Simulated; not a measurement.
## A series of single points on C₁₂H

System: C₁₂H (slab, 13 atoms in the cell).
Method: DFT PBE+D3(BJ), scalar-relativistic, plane waves, PAW, PAW set soft_1, spin-polarised.

The 5 runs differ only in the geometry, by a shift of atoms along one path in a fixed cell. The shift s is measured from run 3: H13 moves along the Cartesian direction (0.00, 1.00, 0.00). The structure derives from an entry of the Crystallography Open Database.

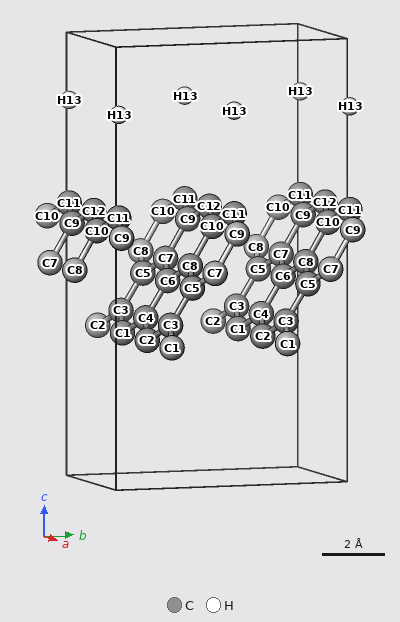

Figure 1. The structure of run 3 (ball-and-stick view of the 1 × 2 repeat of the cell, with the vacuum cut short, seen slightly off an axis; neighbours outside the cell are drawn fainter; atoms are numbered from 1 in the order of the input). An atom can appear more than once, as a periodic image.

### Input of run 3
```yaml
crystal:
  lattice:
    - [4.9311586502, 0.0, 0.0]
    - [0.0, 4.0098697767, 0.0]
    - [0.0, 0.0, 21.6014232414]
  atoms:
    - { symbol: C, position: [0.25, 0.3776970832, 0.185172984] }
    - { symbol: C, position: [0.75, 0.3776970832, 0.185172984] }
    - { symbol: C, position: [0.0, 0.4720802753, 0.213042646] }
    - { symbol: C, position: [0.5, 0.4720802753, 0.213042646] }
    - { symbol: C, position: [0.0, 0.6609562027, 0.2688143161] }
    - { symbol: C, position: [0.5, 0.6609562027, 0.2688143161] }
    - { symbol: C, position: [0.25, 0.7503681903, 0.2962457608] }
    - { symbol: C, position: [0.75, 0.7503681903, 0.2962457608] }
    - { symbol: C, position: [0.25, 0.9412921293, 0.3552728042] }
    - { symbol: C, position: [0.75, 0.9412921293, 0.3552728042] }
    - { symbol: C, position: [0.0, 0.0234303656, 0.3796705036] }
    - { symbol: C, position: [0.5, 0.0234303656, 0.3796705036] }
    - { symbol: H, position: [0.0, 0.0234303656, 0.53706754], spin: 1.0 }
basis:
  ecutwfc: 420
kpoints:
  mp_grid: { grid: [6, 7, 1] }
hamiltonian:
  xc: pbe
  pseudopotentials: { kind: paw, paw: { folder: soft_1 } }
  dispersion: d3bj
scf:
  occupations: { method: gaussian, width: 0.05 }
output:
  forces: true
  eigenvalues: true
  populations: true
magnetization:
  spin_polarized: true
efield:
  axis: 3
  dipole_correction: true
  ramp_width: 0.04
```

Command:
```bash
dft run input.yaml --threads 2 --pin off --max-ram 6144MiB --backend cpu --events-out ev --progress --plain --runs-dir out
```

Run 2 differs from it as follows:
```diff
-    - { symbol: H, position: [0.0, 0.0234303656, 0.53706754], spin: 1.0 }
+    - { symbol: H, position: [0.0, 0.8567636989, 0.53706754], spin: 1.0 }
```

### Results, with one run withheld

```csv
run,shift s of H13 (Å),"free energy per atom, from the lowest run given (meV)",gap on the mesh (eV),force along the path (eV/Å)
1,−1.3366,1.02,0.61,0.007
2,−0.6683,?,?,?
3,0.0000,0.00,0.61,0.004
4,1.3366,0.71,0.61,−0.011
5,2.0049,1.11,0.61,−0.003
```

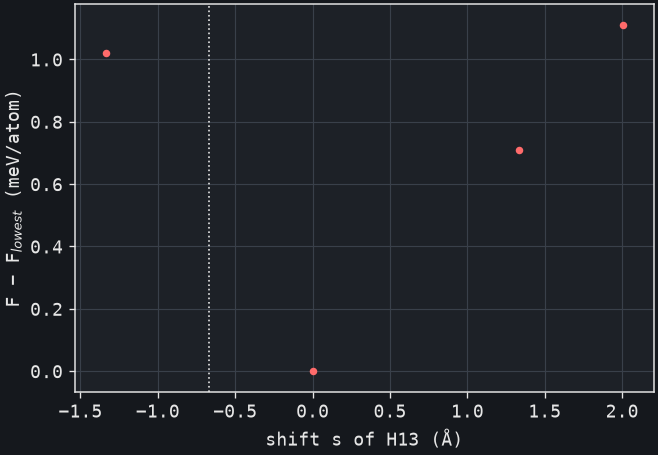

Figure 2. Free energy per atom of the runs given; the dotted line marks run 2.

Fit the runs given and predict run 2.

A quadratic polynomial in the coordinate, fitted to the 4 runs given, misses them by at most 0.18 meV per atom. With x = s − 0.5012, it reads F = 0.12514 + 0.18553 x + 0.35512 x² (meV per atom). At run 2 it gives 0.39 meV per atom, and the run itself gives 0.49. The slope of the fit gives a force −dF/ds of 0.008 eV/Å along the path (summed over the atoms that move), and the printed forces give 0.012 eV/Å. The fit has its minimum at s = 0.2400 Å.

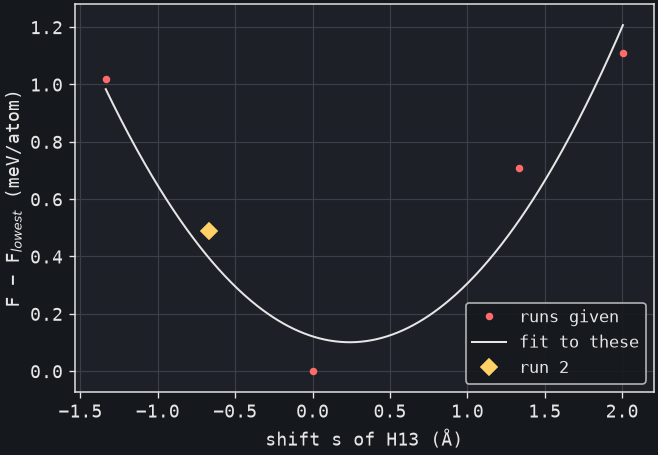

Figure 3. The fit and the withheld run.

### Output, shortened to warnings, some set-up lines, iterations and results (run 2)
```
Basis set: ecut = 420 eV, 8397 PW (Γ), exchange–correlation on 72×54×300 points (8 copies of the dense FFT grid, shifted against one another)
Symmetry: 2 space group operations
k-points: 16 of 42 (time reversal used)
[...]
SCF iter   1: F=—  HF=-3019.859704 eV  |F-HF|=—  |Δ(HF+E_count)|=         —  Δρ=3.94e-2 (↑3.94e-2 ↓3.26e-2)  dr2=3.81e1  dr2_m=4.47e-1  M=0.046 μB ∫|m|=0.075 μB  β_m=0.30  …
SCF iter   2: F=—  HF=-3015.764038 eV  |F-HF|=—  |Δ(HF+E_count)|=    4.10e0  Δρ=2.19e-2 (↑2.19e-2 ↓2.08e-2)  dr2=7.00e0  dr2_m=9.41e-2  M=0.967 μB ∫|m|=1.062 μB  β_m=1.00  …
SCF iter   3: F=—  HF=-3014.466095 eV  |F-HF|=—  |Δ(HF+E_count)|=    1.30e0  Δρ=1.49e-2 (↑1.49e-2 ↓1.42e-2)  dr2=3.51e0  dr2_m=3.65e-2  M=0.976 μB ∫|m|=1.398 μB  β_m=1.00  …
SCF iter   4: F=—  HF=-3013.378155 eV  |F-HF|=—  |Δ(HF+E_count)|=    1.09e0  Δρ=6.94e-3 (↑6.94e-3 ↓6.49e-3)  dr2=5.21e-1  dr2_m=1.20e-1  M=1.038 μB ∫|m|=2.310 μB  β_m=1.00  …
SCF iter   5: F=—  HF=-3013.630253 eV  |F-HF|=—  |Δ(HF+E_count)|=   2.52e-1  Δρ=9.34e-3 (↑5.80e-3 ↓9.34e-3)  dr2=6.81e-1  dr2_m=1.95e-1  M=1.237 μB ∫|m|=3.458 μB  β_m=1.20  …
[... 12 lines ...]
SCF iter  18: F=—  HF=-3014.362496 eV  |F-HF|=—  |Δ(HF+E_count)|=   9.70e-7  Δρ=9.83e-6 (↑9.83e-6 ↓5.76e-6)  dr2=1.19e-6  dr2_m=7.59e-8  M=1.000 μB ∫|m|=6.436 μB  β_m=0.69  …
SCF iter  19: F=—  HF=-3014.362495 eV  |F-HF|=—  |Δ(HF+E_count)|=   2.04e-7  Δρ=3.38e-6 (↑3.38e-6 ↓3.28e-6)  dr2=7.10e-8  dr2_m=3.13e-8  M=1.000 μB ∫|m|=6.436 μB  β_m=0.70  …
SCF iter  20: F=-3014.362496 eV  HF=-3014.362496 eV  |F-HF|=4.35e-8  |Δ(HF+E_count)|=   1.59e-7  Δρ=1.39e-6 (↑8.97e-7 ↓1.39e-6)  dr2=5.95e-9  dr2_m=4.14e-9  M=1.000 μB …
SCF iter  21: F=-3014.362496 eV  HF=-3014.362496 eV  |F-HF|=1.76e-10  |Δ(HF+E_count)|=   4.80e-8  Δρ=4.10e-7 (↑4.10e-7 ↓3.22e-7)  dr2=1.53e-9  dr2_m=3.11e-10  M=1.000 μB …
SCF 1 converged in 21 iterations: F = -3014.362496 eV  dr2 = 1.53e-9
SCF converged after 21 iterations
an eigenvalue changed by more than its tolerance at an iteration that met the thresholds in force, so the SCF went on 1 time: the last check found none over its tolerance
Magnetization: 1.0000 μB (25.0000 up, 24.0000 down)
Absolute magnetization: 6.4424 μB (∫|ρ↑−ρ↓|, with the PAW one-centre terms)
Spin contamination: 2.4277 ħ² per cell (⟨S²⟩ above its minimum at these occupations)
Per-site moments (μB) at R_I (Å): [(0.43556455274147404, 0.5870614034339053), (0.4355645527414737, 0.5870614034339053), (-0.01592064808382113, 0.5870010539011377), (-0.015908385896492003, 0.5870010539011377), (0.06658848211462381, 0.5832813734677837), (0.06658214977138897, 0.5832813734677837), …
Free energy (F): -3014.362496 eV
Harris-Foulkes:  -3014.362496 eV  (|F-HF|=1.76e-10)
Internal energy: -3014.362496 eV  (E = F + TS)
E sigma→0 (E₀):  -3014.362496 eV
Fermi energy:    -1.912394 eV
Dipole field:    D = 0.003596 V/Å  (p = 0.008489 e·Å, saw-weighted, corrected)
Work function:   Φ+ = 4.8908 eV   Φ− = 4.9685 eV
Levels:          The Fermi level and band energies are counted from a zero that moves with the ramp; work functions are not
--- Per-component energies (eV) ---
  E_band       = -508.738705
  E_kinetic    = 1055.786074
  E_local      = -23020.881383  (includes V_loc(G=0)·N_el)
  E_nonlocal   = 284.660000
  E_hartree    = 10979.792702
  E_xc         = -564.521654
  E_vxc        = -694.518611  (∫ρ·V_xc dr)
  E_paw        = -1200.517497  (= ΣΔE_a)
  E_vpaw       = -93.646806  (= ΣTr[D̂ρ^β])
  E_aug_tail   = -0.000529  (compensation charges beyond the density's cutoff)
  E_efield     = 0.000015  (sawtooth field / dipole correction)
  E_vefield    = 0.277528  (∫n·V_field dr)
  E_ewald      = 9452.628490
  E_disp       = -1.308713  (pairwise vdW)
  E_smearing   = -0.000000  (= −TS)
  E_closure    = 0.000000  (closes the sum)
  Σ components = -3014.362496   (vs F -3014.362496, Δ=0.00e0)
--- Forces (eV/Å), atoms counted from 1 ---
  atom   1  C      0.00007535     1.40222006     2.24476231
  atom   2  C     -0.00007535     1.40222006     2.24476231
  atom   3  C     -0.00000000    -1.89112687    -3.14869084
  atom   4  C     -0.00000000    -1.89042963    -3.14908463
  atom   5  C      0.00000000     0.48659568     1.01921372
  atom   6  C      0.00000000     0.48764842     1.01861022
  atom   7  C      0.00070013     0.26552430     0.35832601
[...]
```

Time and hardware: 5 timed runs behind this (PBE+D3(BJ) single point; inputs of 13 atoms) took 50 to 61 s of wall time each (median 57 s), on 2 threads of Arm Neoverse V2. The hosts were shared with other jobs. The program was a development build.
